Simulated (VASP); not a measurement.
# A vacancy on the Mg site in Mg (Magnesium)

Aim: the formation energy and local structure of a vacancy on the Mg site in Mg (Magnesium). The start is a cell from a database of measured crystal structures.

Calculated with VASP 6.6.1; PBE; plane waves and PAW (Mg).

## 1. The host crystal

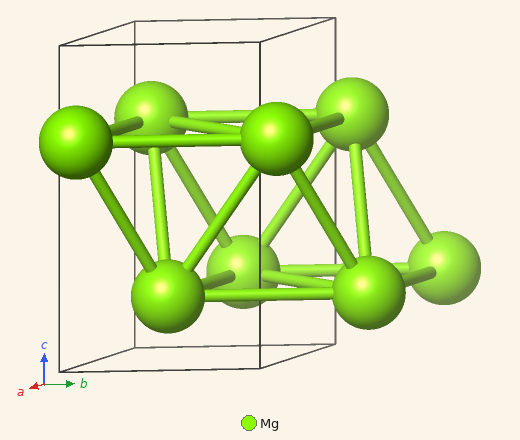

The starting structure, seen slightly off an axis (magnesium green). 2×2×1 cells are drawn.

## 2. Relaxing the host crystal

The later steps need the crystal at this functional's own lattice; a raised cutoff keeps the stress reliable while the cell changes.

The input, INCAR:

```
SYSTEM = Mg
PREC = Accurate
ENCUT = 350
EDIFF = 1E-06
NELM = 120
ISMEAR = 1
SIGMA = 0.15
LREAL = .FALSE.
ALGO = Normal
GGA = PE
NBANDS = 8
LORBIT = 11
LWAVE = .FALSE.
LCHARG = .FALSE.
KPAR = 4
LASPH = .TRUE.
IBRION = 2
NSW = 40
ISIF = 3
EDIFFG = -0.02
POTIM = 0.4
```

The input, POSCAR:

```
Mg
1.0
    3.2093000000      0.0000000000      0.0000000000
   -1.6046500000      2.7793353284      0.0000000000
    0.0000000000      0.0000000000      5.2103000000
Mg
2
Direct
    0.6666666667      0.3333333333      0.7500000000
    0.3333333333      0.6666666667      0.2500000000
```

The input, KPOINTS:

```
Automatic mesh
0
Gamma
12 12 7
0 0 0
```

The projector-augmented-wave data sets are Mg (PBE family, release 64).

Run with:

```sh
$ mpirun -np 4 vasp_std
```

Output:

```text
[banner, memory and clock lines left out]
running    4 mpi-ranks, on    1 nodes
 distrk:  each k-point on    1 cores,    4 groups
 distr:  one band on    1 cores,    1 groups

 POSCAR found type information on POSCAR Mg
 POSCAR found :  1 types and       2 ions
 LDA part: xc-table for (Slater+PW92), standard interpolation
 POSCAR, INCAR and KPOINTS ok, starting setup
 FFT: planning ... GRIDC
 FFT: planning ... GRID_SOFT
 FFT: planning ... GRID
 WAVECAR not read
 entering main loop
       N       E                     dE             d eps       ncg     rms          rms(c)
DAV:   1    -0.139655373490E+01   -0.13966E+01   -0.10858E+03  1216   0.261E+02
DAV:   2    -0.301526257756E+01   -0.16187E+01   -0.15697E+01  1616   0.171E+01
DAV:   3    -0.302420438221E+01   -0.89418E-02   -0.89370E-02  1608   0.167E+00
DAV:   4    -0.302422904311E+01   -0.24661E-04   -0.24660E-04  1760   0.755E-02
DAV:   5    -0.302422907842E+01   -0.35317E-07   -0.35765E-07  1584   0.229E-03    0.967E-01
DAV:   6    -0.301835017860E+01    0.58789E-02   -0.62270E-04  1552   0.201E-01    0.620E-01
DAV:   7    -0.301086542459E+01    0.74848E-02   -0.24791E-03  1256   0.355E-01    0.345E-02
DAV:   8    -0.301087863713E+01   -0.13213E-04   -0.15924E-05  1960   0.249E-02    0.772E-03
DAV:   9    -0.301087706268E+01    0.15745E-05   -0.12777E-06  1376   0.582E-03    0.625E-04
DAV:  10    -0.301087685226E+01    0.21041E-06   -0.47959E-09   968   0.459E-04
   1 F= -.30108769E+01 E0= -.30106943E+01  d E =-.301088E+01
 curvature:   0.00 expect dE= 0.000E+00 dE for cont linesearch  0.000E+00
 trial: gam= 0.00000 g(F)=  0.398E-49 g(S)=  0.268E-02 ort = 0.000E+00 (trialstep = 0.100E+01)
 search vector abs. value=  0.268E-02
 bond charge predicted
       N       E                     dE             d eps       ncg     rms          rms(c)
DAV:   1    -0.301291655552E+01   -0.20395E-02   -0.53540E-03  1624   0.334E-01    0.247E-02
DAV:   2    -0.301291031662E+01    0.62389E-05   -0.20799E-05  1344   0.257E-02    0.158E-02
DAV:   3    -0.301290568766E+01    0.46290E-05   -0.20795E-06  1632   0.740E-03    0.624E-04
DAV:   4    -0.301290556522E+01    0.12243E-06   -0.19877E-08   824   0.874E-04
   2 F= -.30129056E+01 E0= -.30128823E+01  d E =-.202871E-02
[...]
3 F= -.30135777E+01 E0= -.30137518E+01  d E =-.270086E-02
[...]
4 F= -.30135789E+01 E0= -.30137615E+01  d E =-.270201E-02
[...]
5 F= -.30137758E+01 E0= -.30140631E+01  d E =-.196969E-03
 trial-energy change:   -0.000197  1 .order   -0.000198   -0.000250   -0.000146
 step:   2.8855(harm=  2.8855)  dis= 0.00000  next Energy=    -3.013880 (dE=-0.301E-03)
 bond charge predicted
       N       E                     dE             d eps       ncg     rms          rms(c)
DAV:   1    -0.301387810585E+01   -0.10146E-03   -0.11623E-03  1592   0.140E-01    0.123E-02
DAV:   2    -0.301387646312E+01    0.16427E-05   -0.57811E-06  1312   0.146E-02    0.777E-03
DAV:   3    -0.301387484259E+01    0.16205E-05   -0.14267E-06  1400   0.438E-03    0.191E-04
DAV:   4    -0.301387484974E+01   -0.71536E-08   -0.21495E-08   672   0.923E-04
   6 F= -.30138748E+01 E0= -.30142793E+01  d E =-.295989E-03
 curvature:  -1.56 expect dE=-0.227E-06 dE for cont linesearch -0.244E-08
 trial: gam=-0.00909 g(F)=  0.311E-48 g(S)=  0.146E-06 ort = 0.594E-06 (trialstep = 0.153E+01)
 search vector abs. value=  0.154E-06
 reached required accuracy - stopping structural energy minimisation
```

Wall time 7.6 s (4 MPI ranks of Intel Xeon 6975P-C (Granite Rapids), shared host); peak memory 0.51 GiB.

Lines that name or quote the potential files are left out of all logs, and their timing lines are given in words.

OUTCAR, selected parts (step 2):

```text
ion  position               nearest neighbor table
   1  0.667  0.333  0.750-   2 3.20   2 3.20   2 3.20   2 3.20   2 3.20   2 3.20
   2  0.333  0.667  0.250-   1 3.20   1 3.20   1 3.20   1 3.20   1 3.20   1 3.20

  LATTYP: Found a hexagonal cell.
 ALAT       =     3.2093000000
 C/A-ratio  =     1.6235004518

 Subroutine GETGRP returns: Found 24 space group operations
 (whereof 12 operations were pure point group operations)

The static configuration has the point symmetry D_3d.
 The point group associated with its full space group is D_6h.

 Found     76 irreducible k-points:

   k-points           NKPTS =     76   k-points in BZ     NKDIM =     76   number of bands    NBANDS=      8

   dimension x,y,z NGX =    20 NGY =   20 NGZ =   32
   dimension x,y,z NGXF=    40 NGYF=   40 NGZF=   64

   ENCUT  =  350.0 eV  25.72 Ry    5.07 a.u.   4.90  4.90  7.95*2*pi/ulx,y,z

   NELECT =       4.0000    total number of electrons

 k-points in reciprocal lattice and weights: Automatic mesh
   0.00000000  0.00000000  0.00000000       0.001
   0.08333333  0.00000000  0.00000000       0.006
   0.16666667  0.00000000  0.00000000       0.006
   0.25000000  0.00000000  0.00000000       0.006
   0.33333333  0.00000000  0.00000000       0.006
   0.41666667  0.00000000  0.00000000       0.006
   0.50000000  0.00000000  0.00000000       0.003
   0.08333333  0.08333333  0.00000000       0.006
   0.16666667  0.08333333  0.00000000       0.012
[...]
0.33333333  0.25000000  0.42857143       0.024
   0.33333333  0.33333333  0.42857143       0.004

 average (electrostatic) potential at core
       1 -39.1937       2 -39.1937

 E-fermi :   2.5852

 k-point     1 :       0.0000    0.0000    0.0000
  band No.  band energies     occupation
      1      -4.2932      2.00000
      2       1.0564      2.00000
      3       1.5770      2.00000
      4      13.4526      0.00000
      5      13.4526      0.00000
      6      13.5361      0.00000
      7      13.5361      0.00000
      8      14.5876      0.00000

 k-point     2 :       0.0833    0.0000    0.0000
  band No.  band energies     occupation
      1      -4.1576      2.00000
      2       1.1801      2.00000
      3       1.7085      2.00000
      4      11.1906      0.00000
      5      12.2422      0.00000
      6      13.0860      0.00000
      7      14.9403      0.00000
      8      15.5769      0.00000

 k-point     3 :       0.1667    0.0000    0.0000
  band No.  band energies     occupation
      1      -3.7518      2.00000
      2       1.5513      2.00000
      3       2.0974      2.00004
      4       8.6850      0.00000
      5      11.2166      0.00000
      6      11.8876      0.00000
      7      13.4794      0.00000
      8      14.5248      0.00000

  Total        0.0013107      0.0013107      0.0020285      0.0000000     -0.0000000      0.0000000
  in kB        0.0459734      0.0459734      0.0711521      0.0000000     -0.0000000      0.0000000
  external PRESSURE =       0.0543663 kB  Pullay stress =       0.0000000 kB

  energy-cutoff  :      350.00
  volume of cell :       45.68
      direct lattice vectors                 reciprocal lattice vectors
     3.208753605  0.000000000 -0.000000000     0.311647488  0.179929761 -0.000000000
    -1.604376803  2.778862137 -0.000000000    -0.000000000  0.359859522  0.000000000
     0.000000000 -0.000000000  5.122720071    -0.000000000  0.000000000  0.195208793

 POSITION                                       TOTAL-FORCE (eV/Angst)
 -----------------------------------------------------------------------------------
      1.60438      0.92629      3.84204        -0.000000      0.000000      0.000000
     -0.00000      1.85257      1.28068         0.000000     -0.000000      0.000000
 -----------------------------------------------------------------------------------
    total drift:                                0.000000     -0.000000      0.000000

  FREE ENERGIE OF THE ION-ELECTRON SYSTEM (eV)
  ---------------------------------------------------
  free  energy   TOTEN  =        -3.0138748497 eV

  energy  without entropy=       -3.0150883446  energy(sigma->0) =       -3.01427935

 reached required accuracy - stopping structural energy minimisation

 total charge
# of ion       s       p       d       tot
------------------------------------------
    1        0.208   0.128   0.012   0.347
    2        0.208   0.128   0.012   0.347
--------------------------------------------------
tot          0.416   0.256   0.023   0.694

[... 3 further parts left out ...]
```

The run keeps the 24 symmetry operations of its start, so it cannot find a distortion of lower symmetry.

Relaxation path:

```
step  energy less that of the first step (eV)  largest force (eV/Å)  pressure (GPa)  volume (Å³)
   1                                   0.0000                0.0000           -0.62        46.47
   2                                  -0.0020                0.0000           -0.26        45.99
   3                                  -0.0027                0.0000            0.10        45.55
   4                                  -0.0027                0.0000            0.12        45.53
   5                                  -0.0029                0.0000            0.07        45.59
   6                                  -0.0030                0.0000            0.01        45.68
```

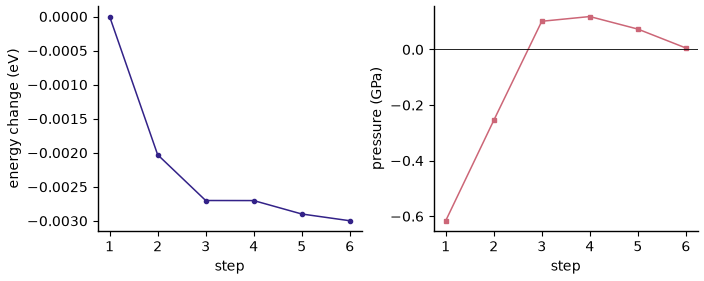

Energy and pressure along the relaxation.

```
conventional cell, symmetrised  before  after  change
                         a (Å)   3.209  3.209  -0.0 %
                         b (Å)   3.209  3.209  -0.0 %
                         c (Å)   5.210  5.123  -1.7 %
              volume (Å³/atom)   23.24  22.84  -1.7 %
```

The relaxed structure:

```xyz
2
Lattice="3.2088 0.0000 0.0000 -1.6044 2.7789 0.0000 0.0000 0.0000 5.1227" Properties=species:S:1:pos:R:3 pbc="T T T"
Mg    1.6044    0.9263    3.8420
Mg    0.0000    1.8526    1.2807
```

This step gave:

| Property | Result |
| --- | --- |
| electronic steps | 26 |
| electrons | 4 |
| free energy (TOTEN) | -3.014 eV |
| energy at zero smearing | -3.014 eV |
| Fermi energy | 2.585 eV |
| metallic | yes |

The run ended after 6 ionic steps, 0.003 eV below its first step, once forces and stress met EDIFFG = -0.02.

[end of part 1 of 4]

[Lines on the potential files, build, host, timing and source positions are cut from VASP's logs without a mark.]

[Logs are printed without paths, hosts, clocks, repeated set-up lines and the standing remarks that a program may print on its own settings, such as how far it seeks lower states.]

[Hosts, paths, dates, database ids (printed as entryN), source tags and the programs' standing remarks are cut or masked in the printed files.]

[Runs that stopped without an error message from VASP are left out.]

[In band tables of VASP the shares of atoms and orbitals are scaled to a sum of 1 inside the atoms' spheres.]
